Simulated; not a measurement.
# TiGa2: one candidate of a structure search, part 2 of 4

Aim: relax a trial structure of TiGa2 and see where it ends.

DFT PBE, scalar-relativistic, plane waves, PAW.

## (3) Rough relaxation on the coarse mesh

The input, input.yaml:

```yaml
crystal:
  lattice:
    - [4.20277758, 0.0, 0.0]
    - [0.0, 4.20277758, 0.0]
    - [0.0, 0.0, 7.43648619]
  atoms:
    - { symbol: Ti, position: [0.5, 0.0, 0.32551742] }
    - { symbol: Ti, position: [0.0, 0.5, 0.67448258] }
    - { symbol: Ga, position: [0.0, 0.0, 0.0] }
    - { symbol: Ga, position: [0.5, 0.5, 0.0] }
    - { symbol: Ga, position: [0.0, 0.5, 0.20209306] }
    - { symbol: Ga, position: [0.5, 0.0, 0.79790694] }
basis:
  ecutwfc: 420
kpoints:
  mp_grid: { grid: [4, 4, 4] }
hamiltonian:
  xc: pbe
scf:
  occupations: { method: gaussian, width: 0.1 }
  lower_state_search: "off"
output:
  forces: true
  stress: true
  eigenvalues: true
relax:
  adjacent_minimum: "off"
  f_tol: 0.04
  max_steps: 70
  cell: { stress_tol: 0.4 }
```

Started as:

```bash
dft run input.yaml --threads 1 --pin off --max-ram 2560MiB --backend cpu --events-out ev --progress --plain --runs-dir out
```

What it wrote:

```text
Warning: RAYON_NUM_THREADS=1 ignored (pool sized by the plan → 1); use --threads N
Engine: dft, aarch64-unknown-linux-gnu
Pseudopotentials: kind: paw
Pseudopotential: Ti, paw, valence charge 12, recommended cutoff 420 eV (normal), Ti.paw
Pseudopotential: Ga, paw, valence charge 13, recommended cutoff 420 eV (normal), Ga.paw
Functional definition: PBE
  parameter kappa = 0.804
  parameter beta = 0.06672455060314922
  exchange = pbe_x(kappa = kappa, mu = beta*pi^2/3)
  correlation = pbe_c(beta = beta)
Crystal: 6 atoms, lattice volume = 131.353 Å³
Basis set: ecut = 420 eV, 2541 PW (Γ), exchange–correlation on 60×60×100 points (8 copies of the dense FFT grid, shifted against one another)
Bands: 46, of which v1, the nominal top of the filled ones, is band 38 counted from 1 (37 counted from 0)
Symmetry: 16 space group operations
Space group: P4/nmm (ITA 129), of the structure as read, at distance tolerance 5.1e-5 Å
k-points: 18 of 64
Non-local potential: Ti, projectors of the file, l = 0: 3, l = 1: 2, l = 2: 3, l = 3: 1
Non-local potential: Ga, projectors of the file, l = 0: 2, l = 1: 2, l = 2: 3, l = 3: 1
PAW form: soft (Blöchl's): semilocal exchange-correlation on the pseudo side does not see the compensation charge
PAW one-centre angular grid: Ti, 590 points (default); XC on 64 Gauss nodes
PAW one-centre angular grid: Ga, 590 points (default); XC on 64 Gauss nodes
Initial density: superposition of atomic densities (neutral atoms: chi_scale 0, normalization atom), corrected by the library's trained network
Initial wavefunctions: pseudopotential atomic-orbital guess
Functional: x = pbe(κ = 0.804, μ = 0.2195149727645171), c = pbe(β = 0.06672455060314922)
SCF iter   1: F=—  HF=-20129.466830 eV  |F-HF|=—  |Δ(HF+E_count)|=         —  Δρ=3.83e-3  dr2=7.11e-2  ethr=1.77e-3  ⟨swp⟩=5.8  Hψ=3308  notcnv=0
preconditioner: auto → Kerker (q_TF=auto, 2.491 Å⁻¹)  [metal: Δε(μ)=0.046 eV  Ē_g=12.005 eV  σ=0.100 eV  W_gap=0.25  n_scr=36 (ndim 8)  ℏωp=25.1 eV  f_vac=0.000  D(μ)=5.01/eV (n_scr^D=38)]
SCF iter   2: F=—  HF=-20129.462451 eV  |F-HF|=—  |Δ(HF+E_count)|=   4.38e-3  Δρ=2.48e-3  dr2=3.49e-2  ethr=9.35e-5  ⟨swp⟩=1.0  Hψ=972  notcnv=0
SCF iter   3: F=—  HF=-20129.457492 eV  |F-HF|=—  |Δ(HF+E_count)|=   4.96e-3  Δρ=8.14e-4  dr2=2.90e-3  ethr=4.59e-5  ⟨swp⟩=2.0  Hψ=919  notcnv=0
SCF iter   4: F=—  HF=-20129.457061 eV  |F-HF|=—  |Δ(HF+E_count)|=   4.31e-4  Δρ=3.28e-4  dr2=2.09e-4  ethr=3.81e-6  ⟨swp⟩=2.0  Hψ=1345  notcnv=0
SCF iter   5: F=—  HF=-20129.456964 eV  |F-HF|=—  |Δ(HF+E_count)|=   9.66e-5  Δρ=1.66e-4  dr2=3.07e-5  ethr=2.75e-7  ⟨swp⟩=2.0  Hψ=1344  notcnv=0
SCF iter   6: F=—  HF=-20129.456834 eV  |F-HF|=—  |Δ(HF+E_count)|=   1.31e-4  Δρ=5.78e-5  dr2=5.12e-6  ethr=4.04e-8  ⟨swp⟩=2.0  Hψ=1343  notcnv=0
SCF iter   7: F=—  HF=-20129.456835 eV  |F-HF|=—  |Δ(HF+E_count)|=   8.04e-7  Δρ=1.50e-5  dr2=3.17e-7  ethr=6.74e-9  ⟨swp⟩=2.3  Hψ=1228  notcnv=0
SCF iter   8: F=—  HF=-20129.456835 eV  |F-HF|=—  |Δ(HF+E_count)|=   6.40e-8  Δρ=8.18e-6  dr2=6.38e-8  ethr=1.32e-10  ⟨swp⟩=7.8  Hψ=3250  notcnv=0
SCF iter   9: F=-20129.456835 eV  HF=-20129.456835 eV  |F-HF|=1.75e-9  |Δ(HF+E_count)|=   4.21e-8  Δρ=3.12e-6  dr2=1.17e-8  ethr=8.39e-11  ⟨swp⟩=4.0  Hψ=2640  notcnv=0
SCF 1 converged in 9 iterations: F = -20129.456835 eV  dr2 = 1.17e-8
relax step   1: F+E_penalty+E_count = -20129.45683456 eV  Δ(F+E_penalty+E_count) = +0.000e0 eV  max|allowed force component| = 2.173e0 eV/Å  Δτ_max = 0.0000 Å  P = -10.051 GPa  Ω = 131.353 Å³  (9 SCF iters, dr2 threshold 1.00e-7 eV, accepted)
Crystal: 6 atoms, lattice volume = 118.811 Å³
Basis set: ecut = 420 eV, 2343 PW (Γ), exchange–correlation on 60×60×100 points (8 copies of the dense FFT grid, shifted against one another)
Initial density: handed on by an earlier stage of this run
Initial wavefunctions: those handed on with the density
iter 1 solved again at ethr=4.33e-4 eV; its pass at ethr=3.10e-3 eV (dr2=3.29e-1 eV) is discarded
SCF iter   1: F=—  HF=-20131.121906 eV  |F-HF|=—  |Δ(HF+E_count)|=         —  Δρ=1.07e-2  dr2=3.26e-1  ethr=4.33e-4  ⟨swp⟩=1.0  Hψ=3706  notcnv=0
preconditioner: auto → Kerker (q_TF=auto, 2.533 Å⁻¹)  [metal: Δε(μ)=0.012 eV  Ē_g=12.094 eV  σ=0.100 eV  W_gap=0.07  n_scr=36 (ndim 8)  ℏωp=26.4 eV  f_vac=0.000  D(μ)=4.44/eV (n_scr^D=36)]
SCF iter   2: F=—  HF=-20131.096517 eV  |F-HF|=—  |Δ(HF+E_count)|=   2.54e-2  Δρ=6.23e-3  dr2=1.20e-1  ethr=4.29e-4  ⟨swp⟩=1.3  Hψ=837  notcnv=0
SCF iter   3: F=—  HF=-20131.085645 eV  |F-HF|=—  |Δ(HF+E_count)|=   1.09e-2  Δρ=2.81e-3  dr2=2.03e-2  ethr=1.58e-4  ⟨swp⟩=2.0  Hψ=1493  notcnv=0
SCF iter   4: F=—  HF=-20131.077173 eV  |F-HF|=—  |Δ(HF+E_count)|=   8.47e-3  Δρ=9.14e-4  dr2=1.80e-3  ethr=2.68e-5  ⟨swp⟩=2.0  Hψ=1355  notcnv=0
SCF iter   5: F=—  HF=-20131.076943 eV  |F-HF|=—  |Δ(HF+E_count)|=   2.31e-4  Δρ=2.62e-4  dr2=1.67e-4  ethr=2.36e-6  ⟨swp⟩=3.0  Hψ=1409  notcnv=0
SCF iter   6: F=—  HF=-20131.076874 eV  |F-HF|=—  |Δ(HF+E_count)|=   6.92e-5  Δρ=8.71e-5  dr2=1.52e-5  ethr=2.20e-7  ⟨swp⟩=2.0  Hψ=1360  notcnv=0
SCF iter   7: F=—  HF=-20131.076874 eV  |F-HF|=—  |Δ(HF+E_count)|=   2.28e-7  Δρ=5.73e-5  dr2=2.98e-6  ethr=2.00e-8  ⟨swp⟩=2.0  Hψ=1356  notcnv=0
SCF iter   8: F=—  HF=-20131.076872 eV  |F-HF|=—  |Δ(HF+E_count)|=   1.45e-6  Δρ=2.31e-5  dr2=6.63e-7  ethr=7.89e-10  ⟨swp⟩=7.5  Hψ=3859  notcnv=0
SCF iter   9: F=-20131.076872 eV  HF=-20131.076872 eV  |F-HF|=6.06e-8  |Δ(HF+E_count)|=   4.38e-7  Δρ=6.25e-6  dr2=6.37e-8  ethr=7.89e-10  ⟨swp⟩=4.7  Hψ=3037  notcnv=0
SCF 2 converged in 9 iterations: F = -20131.076872 eV  dr2 = 6.37e-8
relax step   2: F+E_penalty+E_count = -20131.07687194 eV  Δ(F+E_penalty+E_count) = -1.620e0 eV  max|allowed force component| = 2.062e0 eV/Å  Δτ_max = 0.1949 Å  P = -9.421 GPa  Ω = 118.811 Å³  energy of the carried Pulay correction = +2.911e-3 eV  (9 SCF iters, dr2 threshold 6.00e-7 eV, accepted)
Crystal: 6 atoms, lattice volume = 108.304 Å³
Basis set: ecut = 420 eV, 2127 PW (Γ), exchange–correlation on 60×60×100 points (8 copies of the dense FFT grid, shifted against one another)
iter 1 solved again at ethr=7.03e-4 eV; its pass at ethr=3.10e-3 eV (dr2=5.34e-1 eV) is discarded
SCF iter   1: F=—  HF=-20132.417572 eV  |F-HF|=—  |Δ(HF+E_count)|=         —  Δρ=1.22e-2  dr2=5.33e-1  ethr=7.03e-4  ⟨swp⟩=1.0  Hψ=3801  notcnv=0
preconditioner: auto → Resta (q_TF=auto, 2.572 Å⁻¹)  ε∞=6.1  [insulator: Δε(μ)=0.140 eV  Ē_g=12.286 eV  σ=0.100 eV  W_gap=0.53  n_scr=36 (ndim 8)  ℏωp=27.6 eV  f_vac=0.000  D(μ)=2.09/eV (n_scr^D=16)  ε∞_Penn≈6.1]
SCF iter   2: F=—  HF=-20132.355029 eV  |F-HF|=—  |Δ(HF+E_count)|=   6.25e-2  Δρ=5.96e-3  dr2=7.97e-2  ethr=7.01e-4  ⟨swp⟩=2.0  Hψ=1059  notcnv=0
preconditioner: auto → Kerker (q_TF=auto, 2.572 Å⁻¹)  [metal: Δε(μ)=0.100 eV  Ē_g=12.455 eV  σ=0.100 eV  W_gap=0.44  n_scr=36 (ndim 8)  ℏωp=27.6 eV  f_vac=0.000  D(μ)=2.31/eV (n_scr^D=16)]
SCF iter   3: F=—  HF=-20132.344811 eV  |F-HF|=—  |Δ(HF+E_count)|=   1.02e-2  Δρ=2.13e-3  dr2=6.50e-3  ethr=1.05e-4  ⟨swp⟩=2.0  Hψ=1396  notcnv=0
SCF iter   4: F=—  HF=-20132.341377 eV  |F-HF|=—  |Δ(HF+E_count)|=   3.43e-3  Δρ=9.01e-4  dr2=8.25e-4  ethr=8.55e-6  ⟨swp⟩=2.0  Hψ=1397  notcnv=0  defer=1
SCF iter   5: F=—  HF=-20132.341269 eV  |F-HF|=—  |Δ(HF+E_count)|=   1.07e-4  Δρ=2.47e-4  dr2=4.26e-5  ethr=1.09e-6  ⟨swp⟩=2.0  Hψ=1340  notcnv=0  defer=1
SCF iter   6: F=—  HF=-20132.341250 eV  |F-HF|=—  |Δ(HF+E_count)|=   1.96e-5  Δρ=5.53e-5  dr2=2.37e-6  ethr=5.60e-8  ⟨swp⟩=2.0  Hψ=1410  notcnv=0  defer=1
SCF iter   7: F=—  HF=-20132.341250 eV  |F-HF|=—  |Δ(HF+E_count)|=   6.40e-7  Δρ=1.97e-5  dr2=5.32e-7  ethr=7.89e-10  ⟨swp⟩=8.7  Hψ=4053  notcnv=0
SCF iter   8: F=-20132.341250 eV  HF=-20132.341250 eV  |F-HF|=1.86e-7  |Δ(HF+E_count)|=   3.11e-7  Δρ=1.14e-5  dr2=1.19e-7  ethr=7.00e-10  ⟨swp⟩=5.8  Hψ=3261  notcnv=0
SCF 3 converged in 8 iterations: F = -20132.341250 eV  dr2 = 1.19e-7
relax step   3: F+E_penalty+E_count = -20132.34124991 eV  Δ(F+E_penalty+E_count) = -1.264e0 eV  max|allowed force component| = 1.596e0 eV/Å  Δτ_max = 0.1950 Å  P = -6.872 GPa  Ω = 108.304 Å³  energy of the carried Pulay correction = +5.586e-3 eV  (8 SCF iters, dr2 threshold 6.00e-7 eV, accepted)
[... 13 lines left out ...]
relax step   4: F+E_penalty+E_count = -20132.96901972 eV  Δ(F+E_penalty+E_count) = -6.278e-1 eV  max|allowed force component| = 5.163e-1 eV/Å  Δτ_max = 0.1950 Å  P = -1.496 GPa  Ω = 99.845 Å³  energy of the carried Pulay correction = +7.917e-3 eV  (7 SCF iters, dr2 threshold 6.00e-7 eV, accepted)
[... 12 lines left out ...]
relax step   5: F+E_penalty+E_count = -20133.09445354 eV  Δ(F+E_penalty+E_count) = -1.254e-1 eV  max|allowed force component| = 3.100e-1 eV/Å  Δτ_max = 0.1512 Å  P = +4.123 GPa  Ω = 95.016 Å³  energy of the carried Pulay correction = +9.326e-3 eV  (7 SCF iters, dr2 threshold 6.00e-7 eV, accepted)
[... 13 lines left out ...]
relax step   6: F+E_penalty+E_count = -20133.08784131 eV  Δ(F+E_penalty+E_count) = +6.612e-3 eV  max|allowed force component| = 4.106e-1 eV/Å  Δτ_max = 0.0959 Å  P = -2.703 GPa  Ω = 101.786 Å³  energy of the carried Pulay correction = +7.367e-3 eV  (8 SCF iters, dr2 threshold 6.00e-7 eV, rejected (line search))
[... 13 lines left out ...]
relax step   7: F+E_penalty+E_count = -20133.14925279 eV  Δ(F+E_penalty+E_count) = -5.480e-2 eV  max|allowed force component| = 4.229e-2 eV/Å  Δτ_max = 0.0190 Å  P = +0.220 GPa  Ω = 98.310 Å³  energy of the carried Pulay correction = +8.358e-3 eV  (8 SCF iters, accepted)
[... 11 lines left out ...]
relax step   8: F+E_penalty+E_count = -20133.14961264 eV  Δ(F+E_penalty+E_count) = -3.598e-4 eV  max|allowed force component| = 4.237e-3 eV/Å  Δτ_max = 0.0061 Å  P = +0.017 GPa  Ω = 98.515 Å³  energy of the carried Pulay correction = +8.299e-3 eV  (6 SCF iters, dr2 threshold 1.12e-7 eV, accepted)
Basis set: ecut = 420 eV, 1927 PW (Γ), exchange–correlation on 54×54×96 points (8 copies of the dense FFT grid, shifted against one another)
Initial wavefunctions: pseudopotential atomic-orbital guess (no wavefunctions were taken with the density)
iter 1 solved again at ethr=6.41e-8 eV; its pass at ethr=3.10e-3 eV (dr2=4.87e-5 eV) is discarded
SCF iter   1: F=—  HF=-20133.142334 eV  |F-HF|=—  |Δ(HF+E_count)|=         —  Δρ=3.71e-4  dr2=3.94e-5  ethr=6.41e-8  ⟨swp⟩=2.4  Hψ=4994  notcnv=0
preconditioner: auto → Resta (q_TF=auto, 2.613 Å⁻¹)  ε∞=6.1  [insulator: Δε(μ)=0.158 eV  Ē_g=12.787 eV  σ=0.100 eV  W_gap=0.71  n_scr=36 (ndim 8)  ℏωp=29.0 eV  f_vac=0.000  D(μ)=1.38/eV (n_scr^D=2)  ε∞_Penn≈6.1]
SCF iter   2: F=—  HF=-20133.142339 eV  |F-HF|=—  |Δ(HF+E_count)|=   5.20e-6  Δρ=3.41e-4  dr2=4.90e-5  ethr=5.19e-8  ⟨swp⟩=2.0  Hψ=1192  notcnv=0
SCF iter   3: F=—  HF=-20133.142354 eV  |F-HF|=—  |Δ(HF+E_count)|=   1.51e-5  Δρ=6.47e-5  dr2=1.99e-6  ethr=5.19e-8  ⟨swp⟩=2.0  Hψ=1306  notcnv=0
SCF iter   4: F=—  HF=-20133.142339 eV  |F-HF|=—  |Δ(HF+E_count)|=   1.46e-5  Δρ=1.21e-5  dr2=7.90e-8  ethr=2.61e-9  ⟨swp⟩=2.0  Hψ=1365  notcnv=0
SCF iter   5: F=—  HF=-20133.142340 eV  |F-HF|=—  |Δ(HF+E_count)|=   3.38e-7  Δρ=4.43e-6  dr2=7.14e-9  ethr=1.04e-10  ⟨swp⟩=2.0  Hψ=1365  notcnv=0
SCF iter   6: F=-20133.142340 eV  HF=-20133.142340 eV  |F-HF|=6.51e-10  |Δ(HF+E_count)|=   2.54e-8  Δρ=8.91e-7  dr2=3.40e-10  ethr=5.05e-12  ⟨swp⟩=4.2  Hψ=2900  notcnv=0
SCF 9 converged in 6 iterations: F = -20133.142340 eV  dr2 = 3.40e-10
relax step   9: F+E_penalty+E_count = -20133.14233966 eV  Δ(F+E_penalty+E_count) = +7.273e-3 eV  max|allowed force component| = 4.320e-3 eV/Å  Δτ_max = 0.0000 Å  P = -0.006 GPa  Ω = 98.515 Å³  stress off target by 2.02e-2 GPa  SCF on the basis re-selected at this cell (its energy is not comparable with the rows above)  (6 SCF iters)
basis re-selected at this cell: Δ(F+E_penalty+E_count) = +7.273e-3 eV, ΔP = -0.024 GPa vs the last step (what re-selecting the basis moved, of the pressure what is left beyond the Pulay correction that the steps carried, after the strain that the cell walked since its last selection, with what the two solves' SCF thresholds leave and, on support functions, any second-order correction that the steps lacked; it is no measure of the basis error at this ecutwfc). The dense FFT grid was sized anew with the basis: this SCF ran on 27×27×48 points, the steps before it on 30×30×50, so part of this shift can come from that change (see relax.cell in the input reference). This SCF's stress stands 2.02e-2 GPa from its target on what of the cell is left free (relax.cell.stress_tol is 4.00e-1 GPa) and its largest allowed force component is 4.32e-3 eV/Å (relax.f_tol is 4.00e-2 eV/Å): within both
SCF converged after 6 iterations
Free energy (F): -20133.142340 eV
Harris-Foulkes:  -20133.142340 eV  (|F-HF|=6.51e-10)
Internal energy: -20133.135462 eV  (E = F + TS)
E sigma→0 (E₀):  -20133.138901 eV
Entropy (-TS):   -0.006878 eV (-1.146 meV/atom)
Fermi energy:    12.384603 eV
--- Per-component energies (eV) ---
  E_band       = -347.463078
  E_kinetic    = 1010.254635
  E_local      = -8548.841106  (includes V_loc(G=0)·N_el)
  E_nonlocal   = 1709.091531
  E_hartree    = 3967.242647
  E_xc         = -475.293997
  E_vxc        = -481.004475  (∫ρ·V_xc dr)
  E_paw        = -10041.865835  (= ΣΔE_a)
  E_vpaw       = -1971.449577  (= ΣTr[D̂ρ^β])
  E_aug_tail   = -0.000237  (compensation charges beyond the density's cutoff)
  E_ewald      = -7753.723099
  E_smearing   = -0.006878  (= −TS)
  E_closure    = -0.000000  (closes the sum)
  Σ components = -20133.142340   (vs F -20133.142340, Δ=0.00e0)
--- Forces (eV/Å), atoms counted from 1 ---
  atom   1  Ti     0.00000000     0.00000000    -0.00431977
  atom   2  Ti     0.00000000     0.00000000     0.00431977
  atom   3  Ga     0.00000000     0.00000000    -0.00000000
  atom   4  Ga     0.00000000     0.00000000    -0.00000000
  atom   5  Ga     0.00000000     0.00000000    -0.00071884
  atom   6  Ga     0.00000000     0.00000000     0.00071884
  max |Σ_I F_I| component: 2.78e-17 eV/Å
--- Stress (GPa, compression-positive) ---
       -0.019640       0.000000       0.000000
        0.000000      -0.019640       0.000000
        0.000000       0.000000       0.020195
  P = ⅓ Tr σ = -0.0064 GPa (-0.064 kbar)
--- Band table (eV; the first three rows and the last of 18) ---
  k-point 0: bands = ["-44.5249", "-44.5203", "-20.8224", "-20.8090", "-20.8090", "-20.7930", "-20.7930", "-20.7891", "-2.8716", "-2.7868", "-2.6563", "-2.6267", "-2.6267", "-2.4042", "-2.3994", "-2.3994", "-2.3026", "-2.2276", "-2.2172", "-2.1945", "-2.1886", "-2.1674", "-2.1556", "-2.1556", "-2.1363", "-2.1086", "-2.0983", "-2.0983", "1.1958", "4.6848", "5.8342", "10.6668", "10.7485", "10.9458", "10.9458", "11.9616", "12.3272", "13.0499", "13.0499", "13.2501", "13.2501", "13.3109", "13.6535", "14.0832", "15.4628", "16.2244"]
  k-point 1: bands = ["-44.5249", "-44.5203", "-20.8218", "-20.8090", "-20.8090", "-20.7930", "-20.7930", "-20.7898", "-2.8715", "-2.7849", "-2.6560", "-2.6292", "-2.6292", "-2.4020", "-2.3982", "-2.3982", "-2.3028", "-2.2264", "-2.2183", "-2.1981", "-2.1851", "-2.1747", "-2.1467", "-2.1467", "-2.1363", "-2.1056", "-2.1056", "-2.1033", "1.2870", "4.0182", "6.7419", "10.2111", "10.7816", "10.8874", "10.8874", "11.6857", "12.4851", "12.9029", "12.9029", "13.3150", "13.6485", "13.6913", "13.6913", "14.3487", "15.5973", "15.6657"]
  k-point 2: bands = ["-44.5249", "-44.5203", "-20.8212", "-20.8090", "-20.8090", "-20.7930", "-20.7930", "-20.7905", "-2.8714", "-2.7830", "-2.6556", "-2.6316", "-2.6316", "-2.3996", "-2.3970", "-2.3970", "-2.3031", "-2.2251", "-2.2196", "-2.2003", "-2.1829", "-2.1812", "-2.1363", "-2.1305", "-2.1305", "-2.1202", "-2.1202", "-2.0989", "1.3955", "3.5880", "7.5822", "9.5129", "10.8337", "10.8337", "10.9999", "11.3358", "12.7138", "12.8454", "12.8454", "13.3192", "13.6435", "14.2511", "14.2511", "14.5931", "15.0072", "15.0072"]
  k-point 17: bands = ["-44.5198", "-44.5198", "-20.8369", "-20.8369", "-20.8146", "-20.8146", "-20.8006", "-20.8006", "-2.7092", "-2.7092", "-2.6522", "-2.6522", "-2.4782", "-2.4782", "-2.3842", "-2.3842", "-2.3585", "-2.3585", "-2.2142", "-2.2142", "-2.1981", "-2.1981", "-2.1907", "-2.1907", "-2.1103", "-2.1103", "-2.0805", "-2.0805", "5.9299", "5.9299", "6.4801", "6.4801", "8.6356", "8.6356", "9.4756", "9.4756", "11.4457", "11.4457", "13.9879", "13.9879", "14.1659", "14.1659", "14.5633", "14.5633", "14.7022", "14.7022"]
--- Relaxed structure (8 steps of the walk, 7 accepted, 1 SCFs on fresh bases) ---
  F+E_penalty+E_count = -20133.14233966 eV   max|allowed force component| = 4.320e-3 eV/Å   (the final SCF, on the basis selected at the relaxed cell)
  cell:  # Å, volume = 98.5147 Å³
    - [3.7798289822692372, -3.164733663151879e-33, 0.0]
    - [-3.164733663151879e-33, 3.7798289822692372, 0.0]
    - [0.0, 0.0, 6.895354944756858]
  atoms:
    - { symbol: Ti, position: [0.5, 4.504948291183251e-36, 0.3208499929882972] }
    - { symbol: Ti, position: [-2.1816181708130863e-35, 0.5, 0.6791500070117027] }
    - { symbol: Ga, position: [-4.866686688736881e-35, -5.5193075090655815e-36, 6.220584764202304e-19] }
    - { symbol: Ga, position: [0.5, 0.5, 6.220584764202304e-19] }
    - { symbol: Ga, position: [5.851211811975603e-35, 0.5, 0.30314059842382945] }
    - { symbol: Ga, position: [0.5, 6.921509957314644e-36, 0.6968594015761704] }
```

Wall time 75 s (1 thread of Arm Neoverse V1, shared host); peak memory 0.43 GiB.

Relaxation path:

```csv
step,E - E(step 1) (eV/cell),largest force component (eV/Å),pressure (GPa),volume (Å³)
1,0.0000,2.1730,-10.05,131.35
2,-1.6200,2.0616,-9.42,118.81
3,-2.8844,1.5961,-6.87,108.30
4,-3.5122,0.5163,-1.50,99.85
5,-3.6376,0.3100,4.12,95.02
6,-3.6310,0.4106,-2.70,101.79
7,-3.6924,0.0423,0.22,98.31
8,-3.6928,0.0042,0.02,98.51
9,-3.6855,0.0043,-0.01,98.51
```

Step 1 is the start. Step 9 repeats the geometry before it on a plane-wave basis chosen anew for that cell, so its energy need not be comparable with the rows above. Step 6 was tried and not accepted.

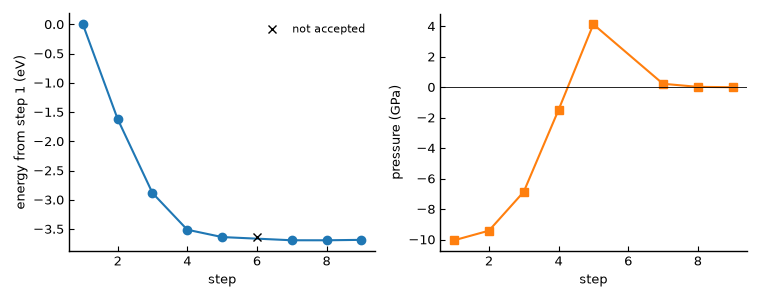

Energy and pressure along the relaxation.

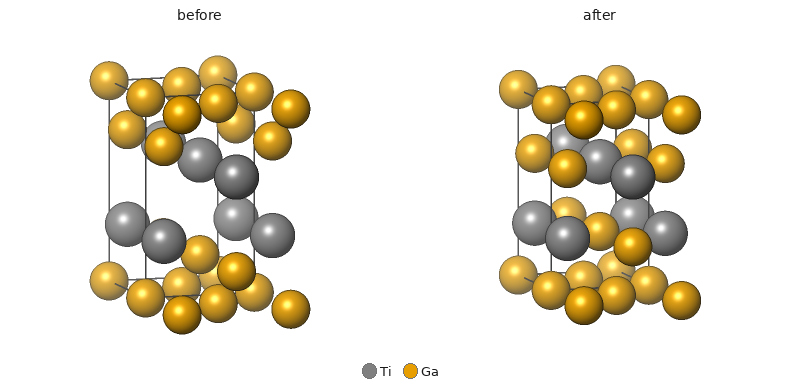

The structure before (left) and after (right) the relaxation, drawn at the same scale.

|  | before | after | change |
| --- | --- | --- | --- |
| a (Å) | 4.203 | 3.780 | -10.1 % |
| b (Å) | 4.203 | 3.780 | -10.1 % |
| c (Å) | 7.436 | 6.895 | -7.3 % |
| volume (Å³/atom) | 21.89 | 16.42 | -25.0 % |
| shortest distance (Å) | 2.583 | 2.593 | +0.4 % |
| space group (0.01 Å) | P4/nmm | P4/nmm | same |

Forces and stress were held to the start's 16 operations: a distortion of lower symmetry was not tested.

(Continued in part 3 of 4.)
